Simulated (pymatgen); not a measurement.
# X-ray and neutron powder patterns of Mg₃As₂

Mg₃As₂ (space group Pn3̄m, No. 224), with a = 6.100 Å. Both patterns were computed from this one structure by kinematic theory, for Fe Kα radiation (1.9373 Å) and neutrons of 1.225 Å (nuclear scattering alone). The axis d doesn’t depend on the wavelength, so lines of the same planes stand at the same place.

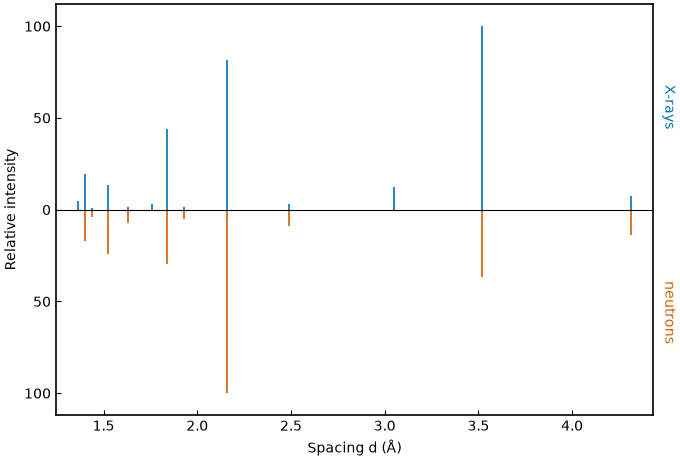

In the range that both cover, (111) (d = 3.522 Å) is the strongest line with X-rays and (220) (d = 2.157 Å) with neutrons. (111) goes from 100 % with X-rays to 37 % with neutrons. X-rays scatter from electrons, so As with 33 of them outweighs Mg with 12, and the atoms' scattering falls off towards small d. Neutrons scatter from nuclei, without such a fall-off, and with scattering lengths that have nothing to do with the number of electrons: 6.6 fm for As and 5.4 fm for Mg. The X-ray pattern was computed with the atoms at rest, the neutron pattern with B factors of 0.6 to 0.8 Å². Both patterns are scaled to their strongest line in the range shown; lines under about 1 % are missing.

Measured cost of the runs behind these results (pymatgen, Mg3As2), all on 1 thread of Arm Neoverse V1, shared host:

| run | wall time |
| --- | --- |
| X-ray powder pattern | 1.5 s |
| neutron powder pattern | 1.5 s |
